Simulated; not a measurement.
# Band gap of MgI2 (layers cut from the bulk crystal) from density functionals to GW

Aim: the gap of MgI2 (layers cut from the bulk crystal) at several levels of theory on one structure, with the time that each takes.

Method: density functionals, hybrids and G0W0, plane waves, PAW.

## (1) Set-up

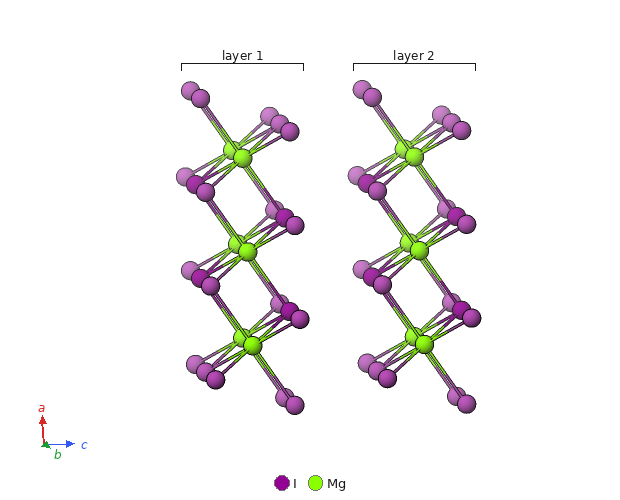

Start, viewed from the side, with the c axis across the page; iodine purple, magnesium green. 2×1×1 cells are drawn. Some periodic images of atoms are drawn too.

The cell holds 6 atoms: 4 I and 2 Mg. Cell: a = 4.130 Å, b = 4.130 Å, c = 43.600 Å, α = 90.0°, β = 90.0°, γ = 120.0°. It derives from MgI2. Regions: layer 1, 3 atoms (2 I and 1 Mg); layer 2, 3 atoms (2 I and 1 Mg). Vacuum lies along c.

The structure was relaxed with PBE-D3(BJ). At the settings of the band run the largest force is still 0.10 eV/Å. The runs that relaxed it are not among those shown. Spin-orbit coupling is left out unless a step names it. The Coulomb interaction is cut off across the vacuum.

## (2) PBE on the 6×6×1 mesh

Levels along a band path, at the cheap level, show where the edges lie and whether the meshes to come will hold them.

This step: DFT, PBE, plane waves, PAW; PAW set soft_1.

input.yaml reads:

```yaml
crystal:
  lattice:
    - [4.1296737087, 0.0, 0.0]
    - [-2.0648368543, 3.576402341, 0.0]
    - [0.0, 0.0, 43.6]
  atoms:
    - { symbol: I, position: [0.6666666667, 0.3333333333, 0.3829701957] }
    - { symbol: Mg, position: [0.0, 0.0, 0.421527199] }
    - { symbol: I, position: [0.3333333333, 0.6666666667, 0.4599921761] }
    - { symbol: I, position: [0.6666666667, 0.3333333333, 0.5400078239] }
    - { symbol: Mg, position: [0.0, 0.0, 0.578472801] }
    - { symbol: I, position: [0.3333333333, 0.6666666667, 0.6170298043] }
  periodic: [true, true, false]
kpoints:
  mp_grid: { grid: [6, 6, 1] }
  band_path:
    path:
      - [0, 0, 0]
      - [0.5, 0, 0]
      - [0.3333333333333, 0.3333333333333, 0]
      - [0, 0, 0]
    npoints: 10
hamiltonian:
  xc: pbe
  pseudopotentials: { kind: paw, paw: { folder: soft_1 } }
scf:
  occupations: { method: fermi_dirac, width: 0.02 }
  n_extra_bands: 6
output:
  eigenvalues: true
  forces: true
  stress: true
  write_density: true
  write_potential: true
  elf: true
  volumetric_format: npy
```

The run is started by

```sh
$ dft run input.yaml --threads 3 --pin off --max-ram 92160MiB --backend cuda --events-out ev --progress --plain --runs-dir out --devices 1 --max-vram 13GiB
```

Numbers of over 12 decimals in the logs are rounded to 6 here.

The log of the run:

```text
scf.n_extra_bands = 6 over 44 filled bands (N_el = 88.0): the run solves 50 bands
GPUs: using 1 of 1 available (devices: 1).
Engine: dft, x86_64-unknown-linux-gnu
Pseudopotentials: kind: paw
Pseudopotential: I, paw, valence charge 17, recommended cutoff 420 eV (normal), soft_1/I.paw
Pseudopotential: Mg, paw, valence charge 10, recommended cutoff 420 eV (normal), soft_1/Mg.paw
Functional definition: PBE
  parameter kappa = 0.804
  parameter beta = 0.066725
  exchange = pbe_x(kappa = kappa, mu = beta*pi^2/3)
  correlation = pbe_c(beta = beta)
device memory: the entry about to start is reckoned to put 6.1 GiB on a device that reports 51.3 GiB free (of which the cap on the GPU budget leaves the run 13.0 GiB)
GPU FFT provider: cuFFT
GPU libraries: cuBLAS 13.8.2, cuFFT 12.4.0, cuSOLVER 12.3.4
Crystal: 6 atoms, lattice volume = 643.945 Å³
Basis set: ecut = 420 eV, 12409 PW (Γ), exchange–correlation on 60×60×600 points (8 copies of the dense FFT grid, shifted against one another)
Bands: 50, of which v1, the nominal top of the filled ones, is band 44 counted from 1 (43 counted from 0)
Symmetry: 12 space group operations
Space group: P-3m1 (ITA 164), of the structure as read, at distance tolerance 8.6e-5 Å
k-points: 7 of 36
Non-local potential: I, projectors of the file, l = 0: 2, l = 1: 2, l = 2: 2, l = 3: 1
Non-local potential: Mg, projectors of the file, l = 0: 3, l = 1: 2, l = 2: 1
PAW form: soft (Blöchl's): semilocal exchange-correlation on the pseudo side does not see the compensation charge
PAW one-centre angular grid: I, 590 points (default); XC on 64 Gauss nodes
PAW one-centre angular grid: Mg, 110 points (default); XC on 64 Gauss nodes
Initial density: superposition of atomic densities (neutral atoms: chi_scale 0, normalization atom)
Initial wavefunctions: pseudopotential atomic-orbital guess
GPU buffer pool allocated for 270000 grid points (all kernels)
GPU transforms: local potential and band sums: pruned to the plane-wave sphere, on 27×27×300
Functional: x = pbe(κ = 0.804, μ = 0.219515), c = pbe(β = 0.066725)
iter 1 solved again at ethr=1.24e-3 eV; its pass at ethr=3.10e-3 eV (dr2=1.09e0 eV) is discarded
SCF iter   1: F=—  HF=-33906.239088 eV  |F-HF|=—  |Δ(HF+E_count)|=         —  Δρ=9.33e-3  dr2=1.07e0  ethr=1.24e-3  ⟨swp⟩=2.0  Hψ=2835  notcnv=0
preconditioner: auto → Resta (q_TF=auto, 1.958 Å⁻¹)  ε∞=1.7  [insulator: Δε(μ)=3.927 eV  Ē_g=9.688 eV  σ=0.020 eV  W_gap=1.00  n_scr=92 (ndim 8)  ℏωp=8.3 eV  f_vac=0.679  D(μ)=0.00/eV (n_scr^D=0)  ε∞_Penn≈1.7  vacuum switching on, ρ_ref=6.8e-3 e/Å³]
SCF iter   2: F=—  HF=-33906.002466 eV  |F-HF|=—  |Δ(HF+E_count)|=   2.37e-1  Δρ=4.60e-3  dr2=1.72e-1  ethr=1.22e-3  ⟨swp⟩=4.0  Hψ=551  notcnv=0  defer=1
SCF iter   3: F=—  HF=-33905.988691 eV  |F-HF|=—  |Δ(HF+E_count)|=   1.38e-2  Δρ=1.47e-3  dr2=2.61e-2  ethr=1.95e-4  ⟨swp⟩=4.7  Hψ=651  notcnv=0
SCF iter   4: F=—  HF=-33905.986520 eV  |F-HF|=—  |Δ(HF+E_count)|=   2.17e-3  Δρ=4.56e-4  dr2=1.62e-3  ethr=2.96e-5  ⟨swp⟩=4.6  Hψ=679  notcnv=0
SCF iter   5: F=—  HF=-33905.986602 eV  |F-HF|=—  |Δ(HF+E_count)|=   8.21e-5  Δρ=1.17e-4  dr2=1.29e-4  ethr=1.85e-6  ⟨swp⟩=3.0  Hψ=589  notcnv=0
SCF iter   6: F=—  HF=-33905.986660 eV  |F-HF|=—  |Δ(HF+E_count)|=   5.78e-5  Δρ=5.18e-5  dr2=7.86e-5  ethr=1.47e-7  ⟨swp⟩=3.7  Hψ=765  notcnv=0
SCF iter   7: F=—  HF=-33905.987009 eV  |F-HF|=—  |Δ(HF+E_count)|=   3.49e-4  Δρ=1.44e-5  dr2=1.00e-6  ethr=8.93e-8  ⟨swp⟩=2.3  Hψ=427  notcnv=0
SCF iter   8: F=—  HF=-33905.987010 eV  |F-HF|=—  |Δ(HF+E_count)|=   9.09e-7  Δρ=3.45e-6  dr2=1.39e-7  ethr=1.14e-10  ⟨swp⟩=22.0  Hψ=3881  notcnv=0
SCF iter   9: F=-33905.987010 eV  HF=-33905.987010 eV  |F-HF|=1.96e-9  |Δ(HF+E_count)|=   1.20e-7  Δρ=6.01e-7  dr2=8.92e-9  ethr=1.14e-10  ⟨swp⟩=15.1  Hψ=3532  notcnv=0
SCF 1 converged in 9 iterations: F = -33905.987010 eV  dr2 = 8.92e-9
[...]
device memory: the entry about to start is reckoned to put 4.4 GiB on a device that reports 41.5 GiB free (of which the cap on the GPU budget leaves the run 13.0 GiB)
NSCF: frozen V_eff on 31 k-points
SCF converged after 9 iterations
Free energy (F): -33905.987010 eV
Harris-Foulkes:  -33905.987010 eV  (|F-HF|=1.96e-9)
Internal energy: -33905.987010 eV  (E = F + TS)
E sigma→0 (E₀):  -33905.987010 eV
Fermi energy:    -4.535614 eV
--- Per-component energies (eV) ---
  E_band       = -3232.889105
  E_kinetic    = 778.887274
  E_local      = -323978.517043  (includes V_loc(G=0)·N_el)
  E_nonlocal   = 853.824241
  E_hartree    = 160517.950738
  E_xc         = -485.385456
  E_vxc        = -513.564375  (∫ρ·V_xc dr)
  E_paw        = -19741.112022  (= ΣΔE_a)
  E_vpaw       = -1409.434715  (= ΣTr[D̂ρ^β])
  E_aug_tail   = -0.010281  (compensation charges beyond the density's cutoff)
  E_ewald      = 148148.375539
  E_smearing   = -0.000000  (= −TS)
  E_closure    = -0.000000  (closes the sum)
  Σ components = -33905.987010   (vs F -33905.987010, Δ=0.00e0)
--- Forces (eV/Å), atoms counted from 1 ---
  atom   1  I      0.00000000    -0.00000000    -0.09672562
  atom   2  Mg     0.00000000     0.00000000    -0.02757615
  atom   3  I     -0.00000000     0.00000000    -0.00906965
  atom   4  I      0.00000000    -0.00000000     0.00906965
  atom   5  Mg     0.00000000    -0.00000000     0.02757615
  atom   6  I     -0.00000000     0.00000000     0.09672562
  max |Σ_I F_I| component: 1.39e-17 eV/Å
--- 2D stress c σ (N/m, compression-positive) ---
        1.911063      -0.000000       0.000000
       -0.000000       1.911063       0.000000
        0.000000       0.000000       0.000000
  P = ½ c Tr σ = 1.9111 N/m
--- Band table (eV; the first three rows and the last of 7) ---
  k-point 0: bands = [... 40 lower, -6.3799, -6.3799, -6.3310, -6.3310, -2.3790, -1.8906 (-1.8906°), -1.4175 (-1.4175°), -1.3801 (-1.3801°), ... 2 higher]
  k-point 1: bands = [... 40 lower, -6.8935, -6.6034, -6.4897, -6.4078, -1.6466 (-1.6466°), -1.5078 (-1.5078°), -0.8490 (-0.8490°), -0.7090 (-0.7091°), ... 2 higher]
  k-point 2: bands = [... 40 lower, -7.0556, -6.8275, -6.7610, -6.6460, -2.3515, -2.1665, -1.0376, -0.7254, ... 2 higher]
  k-point 6: bands = [... 40 lower, -7.3535, -7.3535, -6.9957, -6.9957, -2.1847, -1.6992, -0.2660, -0.2660, ... 2 higher]
  ° read free of the cell's end (the report's vacuum.weakly_bound_levels)
```

The job ended after 10 s (1 × NVIDIA H100 80GB HBM3 (shared by 6 runs) with 3 threads of AMD EPYC 7R13 (Zen 3), shared host; peak memory 1.2 GiB; 19 s of CPU time).

In the SCF lines HF is the Harris–Foulkes energy and dr2 the Hartree energy of the density residual, in eV; the loop may stop once dr2 is under the threshold and the program's other checks hold. Hψ counts applications of the Hamiltonian.

This step gave:

- filled bands: 44
- gap: 3.597 eV
- valence top at: Γ
- conduction bottom at: M
- least direct gap: 3.952 eV
- cell height: 43.60 Å
- thickness between outer atoms: 10.20 Å
- ionisation potential (top face): 6.331 eV
- electron affinity (top face): 2.734 eV

The gap is indirect, with the least direct gap 0.36 eV higher.

## (3) PBE+SOC on the 6×6×1 mesh

Spin-orbit coupling can split or shift the edges; a non-collinear run measures by how much.

This step: DFT, PBE with spin-orbit coupling, plane waves, PAW; PAW set soft_1.

Edit input.yaml of step 2 so:

```diff
@@ -16,14 +16,13 @@
   band_path:
-    path:
-      - [0, 0, 0]
-      - [0.5, 0, 0]
-      - [0.3333333333333, 0.3333333333333, 0]
-      - [0, 0, 0]
-    npoints: 10
+    path: [[0.0, 0.0, 0.0], [0.5, 0.0, 0.0], [0.3333333333, 0.3333333333, 0.0]]
+    npoints: 1
 hamiltonian:
   xc: pbe
-  pseudopotentials: { kind: paw, paw: { folder: soft_1 } }
+  pseudopotentials: { kind: paw_fr, paw: { folder: soft_1 } }
 scf:
-  occupations: { method: fermi_dirac, width: 0.02 }
-  n_extra_bands: 6
+  occupations: { method: fixed }
+  n_extra_bands: 12
+magnetization:
+  noncollinear: true
+  spin_orbit: true
 output:
@@ -32,5 +31 @@
   stress: true
-  write_density: true
-  write_potential: true
-  elf: true
-  volumetric_format: npy
```

The log of the run:

```text
[...]
GPUs: using 1 of 1 available (devices: 1).
[...]
non-collinear run that drives no moment, with spin-orbit: no starting moment large enough to seed its density (crystal.atoms[].spin), no starting occupations that ask for one, no magnetisation constraint and no magnetic field, so the semilocal B_xc is pinned to zero
[...]
GPU FFT provider: cuFFT
GPU libraries: cuBLAS 13.8.2, cuFFT 12.4.0, cuSOLVER 12.3.4
Crystal: 6 atoms, lattice volume = 643.945 Å³
Basis set: ecut = 420 eV, 12409 PW (Γ), exchange–correlation on 60×60×600 points (8 copies of the dense FFT grid, shifted against one another)
Bands: 100, of which v1, the nominal top of the filled ones, is band 88 counted from 1 (87 counted from 0)
Symmetry: 12 space group operations + 12 with time reversal
[...]
k-points: 7 of 36
[...]
atom   5  Mg     0.00000000    -0.00000000     0.02754916
  atom   6  I     -0.00000000     0.00000000     0.10831346
  max |Σ_I F_I| component: 2.17e-18 eV/Å
--- 2D stress c σ (N/m, compression-positive) ---
        2.004575      -0.000000       0.000000
       -0.000000       2.004575       0.000000
        0.000000       0.000000       0.000000
  P = ½ c Tr σ = 2.0046 N/m
--- Band table (eV; the first three rows and the last of 7) ---
  k-point 0: bands = [... 84 lower, -6.0163, -6.0163, -5.9654, -5.9654, -2.3662, -2.3662, -1.8771 (-1.8771°), -1.8771 (-1.8771°), ... 8 higher]
  k-point 1: bands = [... 84 lower, -6.3271, -6.3271, -6.1605, -6.1605, -1.6364 (-1.6364°), -1.6364 (-1.6364°), -1.4989 (-1.4989°), -1.4989 (-1.4989°), ... 8 higher]
  k-point 2: bands = [... 84 lower, -6.5623, -6.5623, -6.4063, -6.4063, -2.3416, -2.3416, -2.1568, -2.1568, ... 8 higher]
  k-point 6: bands = [... 84 lower, -7.0386, -7.0386, -6.8604, -6.8604, -2.1818, -2.1818, -1.6991, -1.6991, ... 8 higher]
  ° read free of the cell's end (the report's vacuum.weakly_bound_levels)
[key lines of the parts left out:]
SCF converged after 9 iterations
Magnetization: |M| = 0.0000 μB,  M = (+0.0000, +0.0000, +0.0000) μB
Free energy (F): -33918.209772 eV
Fermi energy:    -5.965376 eV
```

Wall time 6.9 s (1 × NVIDIA H100 80GB HBM3 (shared by 6 runs) with 3 threads); peak memory 1.2 GiB.

This step gave:

- gap: 3.242 eV
- valence top at: Γ
- conduction bottom at: M
- least direct gap: 3.599 eV
- cell height: 43.60 Å
- thickness between outer atoms: 10.20 Å
- ionisation potential (top face): 5.965 eV
- electron affinity (top face): 2.723 eV

The gap stands −0.35 eV against PBE.

## (4) HSE06 on the 6×6×1 mesh

The screened hybrid is the usual rung above semilocal functionals: a quarter of exact exchange, cut off beyond a few ångström.

This step: DFT, HSE06, plane waves, PAW; PAW set soft_1.

Edit input.yaml of step 3 so:

```diff
@@ -19,13 +19,12 @@
 hamiltonian:
-  xc: pbe
-  pseudopotentials: { kind: paw_fr, paw: { folder: soft_1 } }
+  xc: hse06
+  pseudopotentials: { kind: paw, paw: { folder: soft_1 } }
 scf:
   occupations: { method: fixed }
-  n_extra_bands: 12
-magnetization:
-  noncollinear: true
-  spin_orbit: true
+  n_extra_bands: 6
 output:
   eigenvalues: true
-  forces: true
-  stress: true
+  write_density: true
+  write_potential: true
+  elf: true
+  volumetric_format: npy
```

The log of the run:

```text
[...]
GPUs: using 1 of 1 available (devices: 1).
[...]
davidson cushion auto → on  (no smearing: the cushion is to keep the highest requested band from converging to the state above it; pin scf.eigensolver.cushion to override)
[...]
GPU FFT provider: cuFFT
GPU libraries: cuBLAS 13.8.2, cuFFT 12.4.0, cuSOLVER 12.3.4
Crystal: 6 atoms, lattice volume = 643.945 Å³
Basis set: ecut = 420 eV, 12409 PW (Γ)
[...]
k-point 0: bands = [... 40 lower, -7.0479, -7.0479, -6.9944, -6.9944, -2.0195, -1.5287, -1.1046, -1.0598, ... 2 higher]
  k-point 1: bands = [... 40 lower, -7.6036, -7.2898, -7.1652, -7.0773, -1.2680, -1.1297, -0.5410, -0.4295, ... 2 higher]
  k-point 2: bands = [... 40 lower, -7.7786, -7.5324, -7.4577, -7.3345, -2.0370, -1.8504, -0.7559, -0.3962, ... 2 higher]
  k-point 6: bands = [... 40 lower, -8.0970, -8.0970, -7.7155, -7.7155, -1.8713, -1.3371, 0.0727, 0.0727, ... 2 higher]
  the weakly bound empty levels are not read free of the cell's end (exact_exchange)
[key lines of the parts left out:]
Free energy (F): -33925.801610 eV
Fermi energy:    -6.994443 eV
```

The job ended after 39 s (1 × NVIDIA H100 80GB HBM3 (shared by 6 runs) with 3 threads; peak memory 1.9 GiB).

This step gave:

* gap: 4.554 eV
* valence top at: Γ
* conduction bottom at: M
* least direct gap: 4.975 eV
* ionisation potential (top face): 6.994 eV
* electron affinity (top face): 2.440 eV

The gap stands +0.96 eV against PBE.

## (5) G0W0@PBE, 6×6×1 mesh, 766 empty bands, screening to 65 eV, PAW set soft_1 files

Now the one-shot GW correction: screening in the RPA, then the self-energy of the levels asked for. This step takes PAW set soft_1 files.

This step: G0W0 on PBE, plane waves, PAW; PAW set soft_1.

Edit input.yaml of step 4 so:

```diff
@@ -15,7 +15,4 @@
   mp_grid: { grid: [6, 6, 1] }
-  band_path:
-    path: [[0.0, 0.0, 0.0], [0.5, 0.0, 0.0], [0.3333333333, 0.3333333333, 0.0]]
-    npoints: 1
 hamiltonian:
-  xc: hse06
+  xc: pbe
   pseudopotentials: { kind: paw, paw: { folder: soft_1 } }
@@ -23,8 +20,8 @@
   occupations: { method: fixed }
-  n_extra_bands: 6
-output:
-  eigenvalues: true
-  write_density: true
-  write_potential: true
-  elf: true
-  volumetric_format: npy
+  convergence: { dr2_threshold: 1.0e-10 }
+gw:
+  n_empty_bands: 766
+  ecut_chi: 65.0
+  qp_bands: [v2, c2]
+  qp_kpoints: band_edges
+  screening: { model: contour_deformation }
```

The log of the run:

```text
GPUs: using 1 of 1 available (devices: 1).
[...]
GPU FFT provider: cuFFT
GPU libraries: cuBLAS 13.8.2, cuFFT 12.4.0, cuSOLVER 12.3.4
Crystal: 6 atoms, lattice volume = 643.945 Å³
Basis set: ecut = 420 eV, 12409 PW (Γ)
Bands: 53, of which v1, the nominal top of the filled ones, is band 44 counted from 1 (43 counted from 0)
[... 1 set-up line as in the run before ...]
[...]
k-points: 7 of 36
[...]
1    46     -1.5078    -7.2952    -3.3491   -11.5844  0.8156    -0.5567    -0.5678  root
[...]
6    43     -6.9957   -17.2148     1.8025   -14.2321  0.7904    -8.1978    -8.1760  root
     6    44     -6.9957   -17.2148     1.8025   -14.2321  0.7904    -8.1978    -8.1760  root
     6    45     -2.1847    -6.5418    -3.2199   -10.5906  0.8158    -1.3477    -1.3557  root
     6    46     -1.6992    -7.2585    -3.3645   -11.5829  0.8092    -0.7274    -0.7394  root
[key lines of the parts left out:]
SCF converged after 11 iterations
Free energy (F): -33905.987043 eV
Fermi energy:    -6.331037 eV
```

Run time: 78 s. Hardware: 1 × NVIDIA H100 80GB HBM3 (shared by 6 runs) with 3 threads; peak memory 3.1 GiB.

This step gave:

```
bands summed                                 : 810
plane waves in the screening matrix          : 783
G0W0 gap on the mesh                         : 5.487 eV
k of the valence top                         : 0, 0, 0
k of the conduction bottom                   : 0, -0.5, 0
starting gap on the mesh                     : 3.597 eV
least direct G0W0 gap on the computed points : 5.861 eV
```

The gap on the mesh goes from 3.60 eV to 5.49 eV, a correction of +1.89 eV. Between the two edge states, bare exchange in place of the xc potential would open the gap by 6.66 eV, and correlation takes back 4.77 eV.

## (6) All levels together

Times are wall times on 1 × NVIDIA H100 80GB HBM3 (shared by 6 runs) with 3 threads of AMD EPYC 7R13 (Zen 3), shared host, good to a factor of about two. G0W0 rows are gaps on the mesh, lowered by the amount that the mesh misses the start's edges, a rough step that assumes the same correction there, and left as they are where G0W0 moved an edge. Each GW time includes its own self-consistent start, and the row with a band path holds that path's cost.

```
   level   mesh  empty bands, cutoff  gap (eV)  least direct gap (eV)   time
     PBE  6×6×1                    -      3.60                   3.95   10 s
 PBE+SOC  6×6×1                    -      3.24                   3.60  6.9 s
   HSE06  6×6×1                    -      4.55                   4.97   39 s
G0W0@PBE  6×6×1           766, 65 eV      5.49                      -   78 s
```

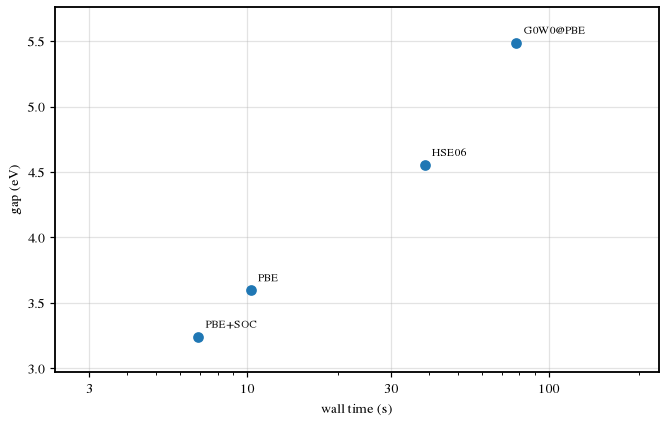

Gap against wall time for each level.

## (7) What came out

```yaml
pbe: 3.60 eV
pbe_soc: 3.24 eV
hse06: 4.55 eV
g0w0_pbe: 5.49 eV (810 bands)
how_g0w0_is_read: gap on the mesh, lowered by the amount that the mesh misses the start's edges, a rough step that assumes the same correction there
known_limits: not at the basis limit; coarse mesh for a sheet; no spin-orbit coupling
```

In words: No functional comes within 0.25 eV of G0W0@PBE. Of the functionals, HSE06 lies nearest G0W0@PBE (−0.93 eV), at 0.50 times its time. Spin-orbit coupling changes the PBE gap by −0.35 eV; only rows marked SOC hold it. Bands and cutoff are finite, so the gap is not at the basis limit. The miss can reach some tenths of an eV and take either sign; the mesh is an error of its own. The mesh in the plane is coarse for a sheet; gap and any exciton binding can still move on denser ones.

[Paths, hosts, dates, memory and timing lines, banners, echoed tables and standing remarks are left out of the program output.]

[Logs are printed without paths, hosts, clocks, repeated set-up lines and the standing remarks that a program may print on its own settings, such as how far it seeks lower states.]

[Runs of the session that timed out or met a known fault of the program may be left out.]

[Cells called generated may have been cut or substituted from an entry of the Crystallography Open Database or the Materials Project.]

[Hosts, paths, dates, database ids (printed as entryN), source tags and the programs' standing remarks are cut or masked in the printed files.]
